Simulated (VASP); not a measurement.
# Ni₃Pt: density of states by spin

Ni₃Pt in the cubic space group Pm3̄m; a = 3.613 Å. Calculated in VASP with the r²SCAN+rVV10 functional (9 × 9 × 9 k-points). The cell was relaxed with r²SCAN+rVV10. Zero is the Fermi level. The minority spin is drawn to the left.

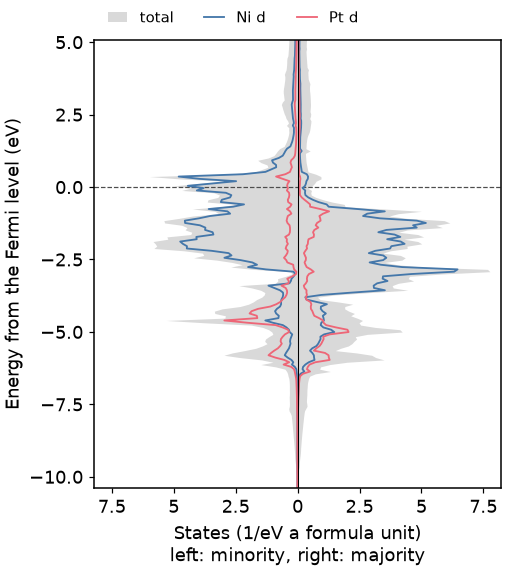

The majority spin holds 2.63 more electrons a formula unit than the minority spin, so the spin moment is 2.63 μB. The Ni d states of the majority spin lie lower: their centre is at −2.4 eV, that of the minority spin at −1.3 eV, a splitting by exchange of 1.1 eV. r²SCAN tends to exaggerate the moments of weak itinerant magnets. Of the few simple magnetic orders tried, parallel moments have the lowest energy. That alone doesn't make Ni₃Pt a ferromagnet, since spirals and orders with longer periods weren't among them. The curves by orbital count only what lies inside spheres round the atoms. Spin–orbit coupling is left out; with Pt in the crystal it would split and shift some of these bands. The structure is taken as given: this run doesn't tell whether it is the form that the compound takes at room conditions.

Measured cost: 2.4 min on 8 MPI ranks of AMD EPYC 7R43 (Zen 3), shared host (VASP, SCF and DOS, r2SCAN+rVV10, spin-polarised, Ni3Pt, 4 atoms, k-mesh 9×9×9, cutoff 400 eV).
